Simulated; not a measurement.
Single-point calculation, with input and output: InP

System: InP (P6₃mc, 4 atoms in the cell).
Method: DFT, PBE, plane waves, PAW, no spin polarisation.

The structure derives from a Materials Project entry. Figures and captions count atoms from 1; the log counts them from 0 in places.

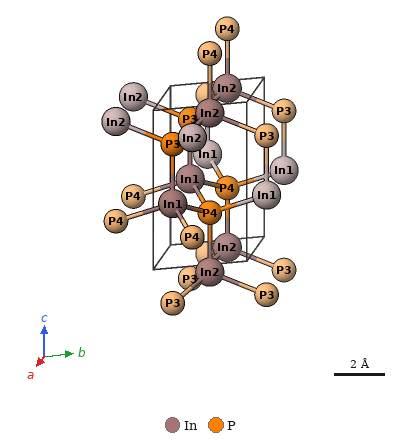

Figure 1. The structure (ball-and-stick view of the cell of the calculation, repeated 2 × 1 × 1, seen slightly off an axis; neighbours outside the cell are drawn fainter; atoms are numbered from 1 in the order of the input). Near neighbours in the crystal (not all of them lie inside the picture): In has 4 P at 2.47 to 2.48 Å; P has 4 In at 2.47 to 2.48 Å.

Input
```yaml
crystal:
  lattice:
    - [4.0268039512, 0.0, 0.0]
    - [-2.0134019756, 3.4873145178, 0.0]
    - [0.0, 0.0, 6.6301597153]
  atoms:
    - { symbol: In, position: [0.6666666667, 0.3333333333, 0.5007204054] }
    - { symbol: In, position: [0.3333333333, 0.6666666667, 0.0007204054] }
    - { symbol: P, position: [0.6666666667, 0.3333333333, 0.8742805946] }
    - { symbol: P, position: [0.3333333333, 0.6666666667, 0.3742805946] }
basis:
  ecutwfc: "550 eV"
kpoints:
  mp_grid: { grid: [12, 12, 6] }
hamiltonian:
  xc: pbe
scf:
  occupations: { method: gaussian, width: 0.02 }
output:
  forces: true
  eigenvalues: true
  stress: true
```

Run on 1 thread of Arm Neoverse V1, 24 GiB of memory available, shared host.

Run as:
```bash
dft run input.yaml --threads 1 --pin off --max-ram 2560MiB --backend cpu --events-out ev --progress --plain --runs-dir out
```

Output
```
Engine: dft, aarch64-unknown-linux-gnu
Pseudopotentials: kind: paw
Pseudopotential: In, paw, valence charge 13, recommended cutoff 420 eV (normal), In.paw
Pseudopotential: P, paw, valence charge 5, recommended cutoff 420 eV (normal), P.paw
Functional definition: PBE
  parameter kappa = 0.804
  parameter beta = 0.06672455060314922
  exchange = pbe_x(kappa = kappa, mu = beta*pi^2/3)
  correlation = pbe_c(beta = beta)
Crystal: 4 atoms, lattice volume = 93.106 Å³
Basis set: ecut = 550 eV, 2743 PW (Γ), exchange–correlation on 64×64×108 points (8 copies of the dense FFT grid, shifted against one another)
Bands: 22, of which v1, the nominal top of the filled ones, is band 18 counted from 1 (17 counted from 0)
Symmetry: 12 space group operations
Space group: P63mc (ITA 186), of the structure as read, at distance tolerance 4.5e-5 Å
k-points: 76 of 864 (time reversal used)
Non-local potential: In, projectors of the file, l = 0: 2, l = 1: 2, l = 2: 2, l = 3: 2
Non-local potential: P, projectors of the file, l = 0: 2, l = 1: 2, l = 2: 2
PAW form: soft (Blöchl's): semilocal exchange-correlation on the pseudo side does not see the compensation charge
PAW one-centre angular grid: In, 590 points (default); XC on 64 Gauss nodes
PAW one-centre angular grid: P, 110 points (default); XC on 64 Gauss nodes
Initial density: superposition of atomic densities (neutral atoms: chi_scale 0, normalization atom), corrected by the library's trained network
Initial wavefunctions: pseudopotential atomic-orbital guess
Functional: x = pbe(κ = 0.804, μ = 0.2195149727645171), c = pbe(β = 0.06672455060314922)
SCF iter   1: F=—  HF=-12707.644501 eV  |F-HF|=—  |Δ(HF+E_count)|=         —  Δρ=1.66e-3  dr2=5.16e-3  ethr=1.77e-3  ⟨swp⟩=8.3  Hψ=9805  notcnv=0
preconditioner: auto → Resta (q_TF=auto, 2.329 Å⁻¹)  ε∞=3.9  [insulator: Δε(μ)=1.190 eV  Ē_g=13.607 eV  σ=0.020 eV  W_gap=1.00  n_scr=22 (ndim 8)  ℏωp=23.1 eV  f_vac=0.021  D(μ)=0.00/eV (n_scr^D=0)  ε∞_Penn≈3.9]
SCF iter   2: F=—  HF=-12707.641959 eV  |F-HF|=—  |Δ(HF+E_count)|=   2.54e-3  Δρ=7.39e-4  dr2=8.77e-4  ethr=1.43e-5  ⟨swp⟩=2.8  Hψ=4058  notcnv=0
SCF iter   3: F=—  HF=-12707.641825 eV  |F-HF|=—  |Δ(HF+E_count)|=   1.34e-4  Δρ=2.27e-4  dr2=6.67e-5  ethr=2.44e-6  ⟨swp⟩=2.5  Hψ=2771  notcnv=0
SCF iter   4: F=—  HF=-12707.641842 eV  |F-HF|=—  |Δ(HF+E_count)|=   1.72e-5  Δρ=8.94e-5  dr2=1.15e-5  ethr=1.85e-7  ⟨swp⟩=2.5  Hψ=2645  notcnv=0
SCF iter   5: F=—  HF=-12707.641853 eV  |F-HF|=—  |Δ(HF+E_count)|=   1.12e-5  Δρ=1.75e-5  dr2=3.85e-7  ethr=3.19e-8  ⟨swp⟩=2.0  Hψ=2370  notcnv=0
SCF iter   6: F=-12707.641854 eV  HF=-12707.641854 eV  |F-HF|=3.88e-8  |Δ(HF+E_count)|=   6.10e-7  Δρ=3.52e-6  dr2=1.39e-8  ethr=2.78e-10  ⟨swp⟩=8.0  Hψ=8469  notcnv=0
SCF 1 converged in 6 iterations: F = -12707.641854 eV  dr2 = 1.39e-8
  greatest PAW one-centre occupation: 0.981 electrons in one spin orbital (limit 2), on the In atom at site 0 (counted from 0), in its partial waves of l = 2
SCF converged after 6 iterations
Free energy (F): -12707.641854 eV
Harris-Foulkes:  -12707.641854 eV  (|F-HF|=3.88e-8)
Internal energy: -12707.641854 eV  (E = F + TS)
E sigma→0 (E₀):  -12707.641854 eV
Fermi energy:    8.690257 eV
--- Per-component energies (eV) ---
  E_band       = -74.416390
  E_kinetic    = 633.327269
  E_local      = -2706.175234  (includes V_loc(G=0)·N_el)
  E_nonlocal   = 803.494946
  E_hartree    = 1071.532254
  E_xc         = -555.840332
  E_vxc        = -323.258272  (∫ρ·V_xc dr)
  E_paw        = -9450.609451  (= ΣΔE_a)
  E_vpaw       = -624.872124  (= ΣTr[D̂ρ^β])
  E_aug_tail   = 0.000017  (compensation charges beyond the density's cutoff)
  E_ewald      = -2503.371323
  E_smearing   = -0.000000  (= −TS)
  E_closure    = 0.000000  (closes the sum)
  Σ components = -12707.641854   (vs F -12707.641854, Δ=0.00e0)
--- Forces (eV/Å), atoms counted from 1 ---
  atom   1  In     0.00000000    -0.00000000     0.00459684
  atom   2  In    -0.00000000     0.00000000     0.00459684
  atom   3  P      0.00000000    -0.00000000    -0.00458326
  atom   4  P     -0.00000000     0.00000000    -0.00458326
  max |Σ_I F_I| component: 2.72e-5 eV/Å
--- Stress (GPa, compression-positive) ---
       10.185256       0.000000      -0.000000
        0.000000      10.185256       0.000000
       -0.000000       0.000000      10.150865
  P = ⅓ Tr σ = 10.1738 GPa (101.738 kbar)
--- Band table (eV; the first three rows and the last of 76) ---
  k-point 0: bands = ["-6.5033", "-6.3403", "-6.3298", "-6.3298", "-6.3004", "-6.3004", "-6.1650", "-6.1650", "-6.1205", "-6.1205", "-4.0602", "-2.0616", "1.8343", "6.9337", "6.9337", "7.9387", "8.0890", "8.0890", "9.2913", "9.5242", "12.0302", "12.0302"]
  k-point 1: bands = ["-6.4931", "-6.3522", "-6.3283", "-6.3283", "-6.3029", "-6.3029", "-6.1615", "-6.1615", "-6.1230", "-6.1230", "-3.9706", "-2.2906", "2.2146", "6.9978", "6.9978", "7.0779", "7.9931", "7.9931", "9.5972", "9.9591", "12.1028", "12.1028"]
  k-point 2: bands = ["-6.4649", "-6.3839", "-6.3240", "-6.3240", "-6.3093", "-6.3093", "-6.1524", "-6.1524", "-6.1302", "-6.1302", "-3.7087", "-2.7852", "3.1552", "5.7363", "7.1801", "7.1801", "7.7490", "7.7490", "9.8122", "10.3828", "12.3157", "12.3157"]
  k-point 75: bands = ["-6.5292", "-6.5292", "-6.2584", "-6.2584", "-6.2512", "-6.2512", "-6.1509", "-6.1509", "-6.1456", "-6.1456", "-1.4367", "-1.4367", "2.0172", "2.0172", "4.4208", "4.4208", "6.4172", "6.4172", "10.7201", "10.7201", "12.6778", "12.6778"]
```

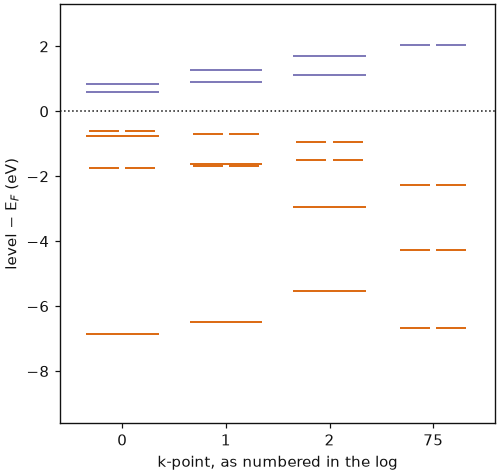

Figure 2. Kohn–Sham levels near the Fermi level (dotted) at the few k-points that the log prints; levels within 0.02 eV of each other stand side by side. Among these points the highest filled and lowest empty levels are 1.20 eV apart, which is the gap on the mesh.

Summary

| quantity | value |
| --- | --- |
| outcome | converged |
| space group (tolerance 0.01 Å) | P6₃mc (186) |
| electrons treated | 36 |
| free energy | −12707.6419 eV |
| Fermi energy | 8.690 eV |
| gap on the k-point mesh | 1.20 eV |
| pressure | 10.17 GPa |
| largest force (length of the vector) | 0.005 eV/Å |
| wall time | 23 s |
| peak memory | 0.45 GiB |

Remarks

Settings chosen away from the usual ones: basis.ecutwfc set to 550 eV (from 420). The cell is under a pressure of 10.2 GPa at this level, so it is not at its equilibrium volume.
